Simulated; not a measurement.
# Electron bands of SrC₂

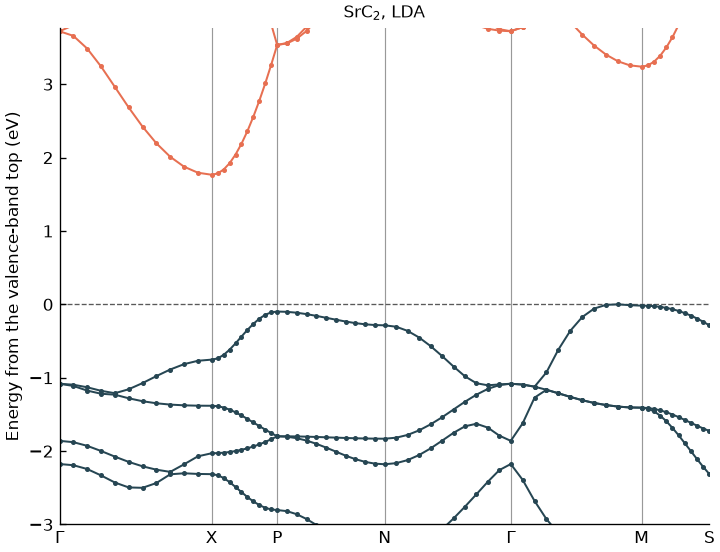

SrC₂ (space group I4/mmm, No. 139); a = 4.114 Å and c = 6.766 Å. The plot shows bands taken from an LDA calculation by the program (a plane-wave cutoff of 420 eV and 14 × 14 × 14 k-points). Dots are the computed points. Zero is the top of the valence band.

On the lines shown, the highest filled state is between M and Γ (about 18 % of the way from M), the lowest empty one at X. That makes an indirect gap of 1.77 eV. Vertical transitions start at 2.52 eV, at X. Gaps from LDA tend to fall short of measured ones, often by a third or more.

```
point  highest filled (eV)  lowest empty (eV)  difference (eV)
    Γ                −1.08               3.72             4.80
    X                −0.75               1.77             2.52
    P                −0.10               3.54             3.63
    N                −0.29               5.14             5.43
    M                −0.02               3.24             3.26
    S                −0.29               4.95             5.23
```

Some of these levels lie outside the frame of the plot.

Cost of the run (SCF, bands and DOS, LDA, SrC2, 3 atoms, k-mesh 14×14×14, cutoff 420 eV, dense mesh 18×18×18): 6.9 s of wall time on 4 threads of AMD EPYC 7B13 (Zen 3), shared host.
